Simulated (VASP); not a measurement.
# Electronic density of states of WC

WC (space group P6̄m2, No. 187); a = 2.901 Å and c = 2.831 Å. A PBEsol calculation by VASP (a plane-wave cutoff of 520 eV and 30 × 30 × 28 k-points). The cell was relaxed with PBEsol. Zero is the Fermi level.

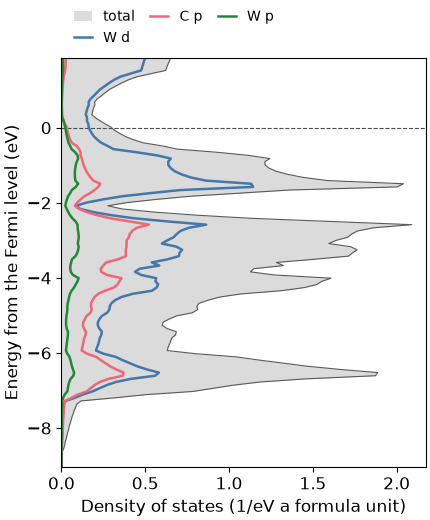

At the Fermi level there are 0.30 states per eV and formula unit; within 0.3 eV of it the states are mostly W d (about 55 %). That is little beside the 1.0 that the 2 eV below average. From about −8.5 eV up to zero the filled states follow one another without a break and hold 8 electrons a formula unit; taken together they are mainly W d (about 40 %). The run's other 10 electrons a formula unit lie deeper. Shares are parts of the total, and like the curves by orbital they count only what lies inside spheres round the atoms. No spin–orbit coupling is included, which for W changes the states noticeably. WC is reported in other crystal structures too.

Run time: 5.4 min on 2 MPI ranks of AMD EPYC 7R43 (Zen 3), shared host (VASP, SCF and DOS, PBEsol, WC, 2 atoms, k-mesh 30×30×28, cutoff 520 eV).
